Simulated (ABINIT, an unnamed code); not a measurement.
## Ho (P6_3/mmc): electron-phonon coupling

Wanted: the coupling constant λ of Ho (P6_3/mmc) at ambient pressure.

Program: ABINIT 10.8.3. Level of theory: DFT PBE, scalar-relativistic, plane waves, PseudoDojo norm-conserving, 4f in core pseudopotentials. Results are calculated unless marked as measured.

## Step 1: Starting point

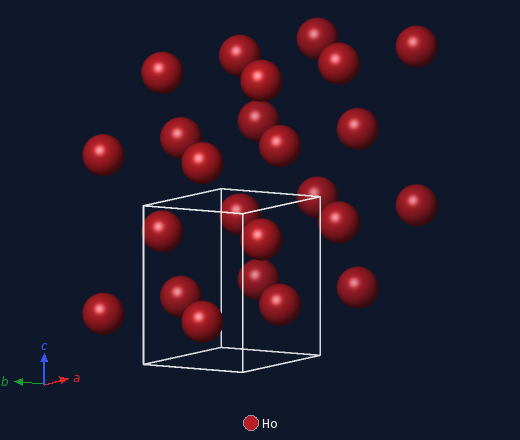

The cell as given, from a free direction (holmium red). 3×2×2 cells are drawn.

As a file:

```
Ho
1.0
     3.57730    0.00000    0.00000
    -1.78865    3.09803    0.00000
     0.00000    0.00000    5.61580
Ho
2
Cartesian
  0.0000 2.0654 1.4040
  1.7887 1.0327 4.2119
```

## Step 2: A probe with smearing

A first run with smearing and empty bands tells whether the crystal has a gap, which decides between fixed occupations and smearing later on.

probe.abi reads:

```
# ground state
tolvrs 1.0d-08
prtden 1
prtwf 1

# basis, mesh and filling
ecut 21.0
ngkpt 6 6 4
nshiftk 1
shiftk 0.0 0.0 0.0
istwfk *1
occopt 7
tsmear 0.005
nband 18
nstep 100
diemac 9.0
prtebands 0
prtgsr 0

# cell and atoms
acell 3*1.0 Angstrom
rprim 
    3.5773 0.0 0.0
    -1.78865 3.098032677 0.0
    0.0 0.0 5.6158
ntypat 1
znucl 67
natom 2
typat 1 1
xred 
    1/3 2/3 0.25
    2/3 1/3 0.75
pp_dirpath "./pseudo"
pseudos "Ho.upf"
```

Run with:

```
OMP_NUM_THREADS=1 mpirun -n 16 abinit probe.abi > probe.log
```

Numbers of over 12 decimals in the logs are rounded to 6 here.

probe.abo, the main output file:

```text
[banners, grids, parts of the stress and lines that vanish by symmetry left out]
- input  file    -> probe.abi
- output file    -> probe.abo
- root for input  files -> probei
[...]
Symmetries : space group P6_3/m m c (#194); Bravais hP (primitive hexag.)
[...]
mpw =        1942          nfft =       40500          nkpt =          21
[...]
== DATASET  1 ==================================================================
[...]
-    --> not optimal distribution: autoparal keyword recommended in input file <--
[...]
cutoff_energies: {ecut:  21.0, pawecutdg:  -1.0, }
[...]
ETOT  1  -88.266441450996    -8.827E+01 4.840E-02 4.293E+00
 ETOT  2  -88.300187449505    -3.375E-02 4.249E-03 1.365E-01
 ETOT  3  -88.300236558342    -4.911E-05 5.451E-04 6.985E-04
 ETOT  4  -88.300236661990    -1.036E-07 2.307E-04 1.257E-05
 ETOT  5  -88.300236665434    -3.444E-09 1.321E-04 2.227E-07
 ETOT  6  -88.300236665488    -5.362E-11 9.419E-05 7.631E-10
 At SCF step    6       vres2   =  7.63E-10 < tolvrs=  1.00E-08 =>converged.
[...]
sigma(1 1)=  7.28148537E-06  sigma(3 2)=  0.00000000E+00
  sigma(2 2)=  7.28148518E-06  sigma(3 1)=  0.00000000E+00
  sigma(3 3)=  3.34930853E-05  sigma(2 1)=  0.00000000E+00
[...]
convergence: {deltae: -5.362E-11, res2:  7.631E-10, residm:  9.419E-05, diffor: null, }
etotal    :  -8.83002367E+01
[...]
sigma(1 1)=  7.28148537E-06  sigma(3 2)=  0.00000000E+00
  sigma(2 2)=  7.28148518E-06  sigma(3 1)=  0.00000000E+00
  sigma(3 3)=  3.34930853E-05  sigma(2 1)=  0.00000000E+00
[...]
- sigma(1 1)=  2.14228696E-01  sigma(3 2)=  0.00000000E+00
- sigma(2 2)=  2.14228690E-01  sigma(3 1)=  0.00000000E+00
- sigma(3 3)=  9.85400591E-01  sigma(2 1)=  0.00000000E+00
[...]
fcart     -3.9831338948E-29  2.2996634263E-29  1.2990880764E-26
           strten      7.2814853691E-06  7.2814851815E-06  3.3493085314E-05
================================================================================

[key lines of the parts left out:]
pressure_GPa:  -4.7129E-01
```

Elapsed: 5.6 s, on 16 MPI ranks of Arm Neoverse N1, shared host; 87 s of CPU time.

Read from the output:

- volume per atom: 31.12 Å³
- pressure: -0.4713 GPa
- gap on the k-mesh: 0 eV

No gap opens on this mesh, so smearing is kept; the printed pressure holds the stress of the finite basis too.

## Step 3: Relaxation

The harmonic expansion needs vanishing forces, and a free crystal bears no stress, so cell and atoms are brought to rest. Stress is more sensitive to the basis than forces are: the last 3 Ha under the cutoff are smoothed with ecutsm, and the cutoff is raised above that of the later runs.

relax.abi reads:

```
# relaxation
ionmov 2
optcell 2
dilatmx 1.08
ntime 40
tolmxf 1.0d-05
tolvrs 1.0d-14
prtwf 0
prtden 0
chksymtnons 0

# basis, mesh and filling
ecut 27.0
ecutsm 3.0
ngkpt 9 9 6
nshiftk 1
shiftk 0.0 0.0 0.0
istwfk *1
occopt 7
tsmear 0.01
nband 18
nstep 100
diemac 1000000.0
prtebands 0
prtgsr 0

# cell and atoms
acell 3*1.0 Angstrom
rprim 
    3.5773 0.0 0.0
    -1.78865 3.098032677 0.0
    0.0 0.0 5.6158
ntypat 1
znucl 67
natom 2
typat 1 1
xred 
    1/3 2/3 0.25
    2/3 1/3 0.75
pp_dirpath "./pseudo"
pseudos "Ho.upf"
```

Run with:

```
OMP_NUM_THREADS=1 mpirun -n 16 abinit relax.abi > relax.log
```

relax.abo, the main output file:

```text
[banners, grids, parts of the stress and lines that vanish by symmetry left out]
- input  file    -> relax.abi
- output file    -> relax.abo
- root for input  files -> relaxi
[...]
Symmetries : space group P6_3/m m c (#194); Bravais hP (primitive hexag.)
[...]
mpw =        3590          nfft =       69984          nkpt =          48
[...]
== DATASET  1 ==================================================================
[...]
cutoff_energies: {ecut:  27.0, pawecutdg:  -1.0, }
[...]
ETOT  1  -88.264755505579    -8.826E+01 4.077E-02 6.021E+00
 ETOT  2  -88.302236594817    -3.748E-02 4.878E-03 8.285E-02
 ETOT  3  -88.302253026632    -1.643E-05 6.657E-04 3.834E-03
 ETOT  4  -88.302253571673    -5.450E-07 6.808E-04 3.061E-05
 ETOT  5  -88.302253574915    -3.242E-09 5.009E-04 6.070E-07
[...]
At SCF step   10       vres2   =  1.70E-16 < tolvrs=  1.00E-14 =>converged.
[...]
sigma(1 1)= -3.74909639E-06  sigma(3 2)=  0.00000000E+00
  sigma(2 2)= -3.74909658E-06  sigma(3 1)=  0.00000000E+00
  sigma(3 3)=  5.84276816E-06  sigma(2 1)=  0.00000000E+00
[...]
convergence: {deltae:  7.105E-14, res2:  1.696E-16, residm:  5.805E-05, diffor: null, }
etotal    :  -8.83022536E+01
[...]
ETOT  1  -88.302254196919    -8.830E+01 3.388E-05 6.060E-04
[...]
At SCF step    7       vres2   =  9.13E-16 < tolvrs=  1.00E-14 =>converged.
[...]
sigma(1 1)= -3.49746467E-06  sigma(3 2)=  0.00000000E+00
  sigma(2 2)= -3.49746486E-06  sigma(3 1)=  0.00000000E+00
  sigma(3 3)=  5.52207728E-06  sigma(2 1)=  0.00000000E+00
[...]
convergence: {deltae:  9.805E-13, res2:  9.135E-16, residm:  1.406E-05, diffor: null, }
etotal    :  -8.83022543E+01
[...]
ETOT  1  -88.302226992151    -8.830E+01 2.619E-04 1.437E-01
[...]
At SCF step    8       vres2   =  1.52E-15 < tolvrs=  1.00E-14 =>converged.
[...]
sigma(1 1)=  3.63392297E-07  sigma(3 2)=  0.00000000E+00
  sigma(2 2)=  3.63392110E-07  sigma(3 1)=  0.00000000E+00
  sigma(3 3)=  4.24769443E-07  sigma(2 1)=  0.00000000E+00
[...]
convergence: {deltae:  1.293E-12, res2:  1.524E-15, residm:  7.008E-06, diffor: null, }
etotal    :  -8.83022601E+01
[...]
ETOT  1  -88.302260064186    -8.830E+01 5.666E-06 2.939E-05
[...]
At SCF step    7       vres2   =  9.48E-17 < tolvrs=  1.00E-14 =>converged.
[...]
sigma(1 1)=  3.04663122E-07  sigma(3 2)=  0.00000000E+00
  sigma(2 2)=  3.04662934E-07  sigma(3 1)=  0.00000000E+00
  sigma(3 3)=  3.86007398E-07  sigma(2 1)=  0.00000000E+00
[...]
convergence: {deltae:  3.837E-13, res2:  9.479E-17, residm:  1.241E-06, diffor: null, }
etotal    :  -8.83022601E+01
[...]
ETOT  1  -88.302259915731    -8.830E+01 9.675E-07 1.159E-03
[...]
ETOT  6  -88.302260085056     2.188E-12 4.435E-07 4.421E-13
 ETOT  7  -88.302260085057    -9.663E-13 7.933E-07 2.240E-15
 At SCF step    7       vres2   =  2.24E-15 < tolvrs=  1.00E-14 =>converged.
[...]
sigma(1 1)= -3.94268038E-09  sigma(3 2)=  0.00000000E+00
  sigma(2 2)= -3.94286762E-09  sigma(3 1)=  0.00000000E+00
  sigma(3 3)=  2.39924020E-08  sigma(2 1)=  0.00000000E+00
[...]
convergence: {deltae: -9.663E-13, res2:  2.240E-15, residm:  7.933E-07, diffor: null, }
etotal    :  -8.83022601E+01
[...]
At Broyd/MD step   5, gradients are converged :
[...]
sigma(1 1)= -3.94268038E-09  sigma(3 2)=  0.00000000E+00
  sigma(2 2)= -3.94286762E-09  sigma(3 1)=  0.00000000E+00
  sigma(3 3)=  2.39924020E-08  sigma(2 1)=  0.00000000E+00
[...]
- sigma(1 1)= -1.15997662E-04  sigma(3 2)=  0.00000000E+00
- sigma(2 2)= -1.16003170E-04  sigma(3 1)=  0.00000000E+00
- sigma(3 3)=  7.05880838E-04  sigma(2 1)=  0.00000000E+00
[...]
fcart      9.9402681156E-30  5.1651148250E-29 -0.0000000000E+00
           strten     -3.9426803827E-09 -3.9428676235E-09  2.3992402011E-08
================================================================================

[key lines of the parts left out:]
pressure_GPa:  -1.5796E-04
Total energy (etotal) [Ha]= -8.83022600850572E+01
```

Elapsed: 47 s, on 16 MPI ranks.

Step by step:

```tsv
step	energy less that of the first step (eV)	largest force (eV/Å)	volume (Å³)
1	0.0000	0.0000	62.24
2	0.0000	0.0000	62.24
3	-0.0002	0.0000	62.29
4	-0.0002	0.0000	62.28
5	-0.0002	0.0000	62.27
```

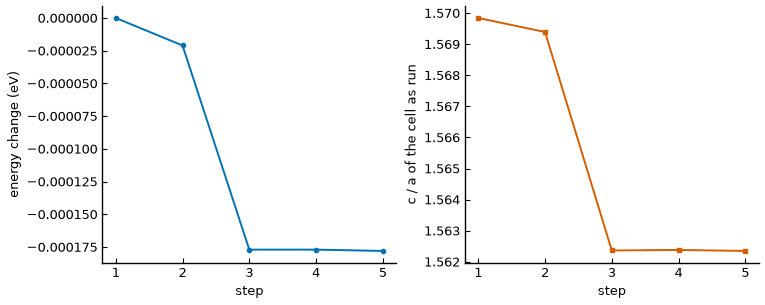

Energy and cell shape along the relaxation.

```tsv
conventional cell, symmetrised	before	after	change
a (Å)	3.577	3.584	+0.2 %
b (Å)	3.577	3.584	+0.2 %
c (Å)	5.616	5.599	-0.3 %
volume (Å³/atom)	31.12	31.13	+0.1 %
```

Final coordinates:

```cif
data_structure
_symmetry_space_group_name_H-M 'P 1'
_symmetry_Int_Tables_number 1
_cell_length_a 3.5836
_cell_length_b 3.5836
_cell_length_c 5.5989
_cell_angle_alpha 90.000
_cell_angle_beta 90.000
_cell_angle_gamma 120.000
_cell_volume 62.27
loop_
_atom_site_label
_atom_site_type_symbol
_atom_site_fract_x
_atom_site_fract_y
_atom_site_fract_z
_atom_site_occupancy
Ho1 Ho 0.33333 0.66667 0.25000 1
Ho2 Ho 0.66667 0.33333 0.75000 1
```

Read from the output:

```yaml
volume_per_atom: 31.13 Å³
pressure: -1.58e-4 GPa
```

The volume changes by +0.1 % in this run and stands +0.1 % from the first cell.

## Step 4: Self-consistent run for the response

First-order wavefunctions inherit every error of the ground state, hence the very tight tolvrs. Smearing stays on, as the first look found no gap above 0.3 eV.

gs.abi reads:

```
# ground state
tolvrs 1.0d-16
prtden 1
prtwf 1

# basis, mesh and filling
ecut 21.0
ngkpt 12 12 6
nshiftk 1
shiftk 0.0 0.0 0.0
istwfk *1
occopt 7
tsmear 0.01
nband 18
nstep 100
diemac 1000000.0
prtebands 0
prtgsr 0

# cell and atoms
acell 3*1.0 Angstrom
rprim 
    3.583621872 0.0 0.0
    -1.791810936 3.103507578 0.0
    0.0 0.0 5.598868385
ntypat 1
znucl 67
natom 2
typat 1 1
xred 
    1/3 2/3 0.25
    2/3 1/3 0.75
pp_dirpath "./pseudo"
pseudos "Ho.upf"
```

Run with:

```
OMP_NUM_THREADS=1 mpirun -n 16 abinit gs.abi > gs.log
```

gs.abo, the main output file:

```text
[banners, grids, parts of the stress and lines that vanish by symmetry left out]
- input  file    -> gs.abi
- output file    -> gs.abo
- root for input  files -> gsi
[...]
Symmetries : space group P6_3/m m c (#194); Bravais hP (primitive hexag.)
[...]
mpw =        1956          nfft =       40500          nkpt =          76
[...]
== DATASET  1 ==================================================================
[...]
cutoff_energies: {ecut:  21.0, pawecutdg:  -1.0, }
[...]
ETOT  1  -88.269507553078    -8.827E+01 4.393E-02 3.866E+00
 ETOT  2  -88.301563197620    -3.206E-02 9.131E-03 5.122E-02
 ETOT  3  -88.301584127799    -2.093E-05 3.534E-03 1.390E-03
 ETOT  4  -88.301584431027    -3.032E-07 7.923E-04 1.495E-05
 ETOT  5  -88.301584434481    -3.454E-09 1.102E-03 2.147E-07
[...]
ETOT 11  -88.301584434533    -4.263E-14 5.995E-05 1.822E-16
 ETOT 12  -88.301584434534    -3.411E-13 5.276E-05 4.994E-17
 At SCF step   12       vres2   =  4.99E-17 < tolvrs=  1.00E-16 =>converged.
[...]
sigma(1 1)=  1.79992603E-05  sigma(3 2)=  0.00000000E+00
  sigma(2 2)=  1.79992635E-05  sigma(3 1)=  0.00000000E+00
  sigma(3 3)=  1.79736571E-05  sigma(2 1)=  0.00000000E+00
[...]
convergence: {deltae: -3.411E-13, res2:  4.994E-17, residm:  5.276E-05, diffor: null, }
etotal    :  -8.83015844E+01
[...]
sigma(1 1)=  1.79992603E-05  sigma(3 2)=  0.00000000E+00
  sigma(2 2)=  1.79992635E-05  sigma(3 1)=  0.00000000E+00
  sigma(3 3)=  1.79736571E-05  sigma(2 1)=  0.00000000E+00
[...]
- sigma(1 1)=  5.29556521E-01  sigma(3 2)=  0.00000000E+00
- sigma(2 2)=  5.29556615E-01  sigma(3 1)=  0.00000000E+00
- sigma(3 3)=  5.28803249E-01  sigma(2 1)=  0.00000000E+00
[...]
fcart      6.3617715889E-28  3.6729705402E-28 -0.0000000000E+00
           strten      1.7999260317E-05  1.7999263488E-05  1.7973657104E-05
================================================================================

[key lines of the parts left out:]
pressure_GPa:  -5.2931E-01
```

Run time: 15 s. Hardware: 16 MPI ranks; 3.9 min of CPU time.

Read from the output:

```yaml
pressure: -0.5293 GPa
```

The cell stands at -0.53 GPa: the relaxation ran with a smoothed and higher cutoff and on another k mesh.

[end of part 1 of 6]

[Host names and launcher messages were left out of these logs when they were recorded.]

[Logs are printed without paths, hosts, clocks, repeated set-up lines and the standing remarks that a program may print on its own settings, such as how far it seeks lower states.]

[Hosts, paths, dates, database ids (printed as entryN), source tags and the programs' standing remarks are cut or masked in the printed files.]
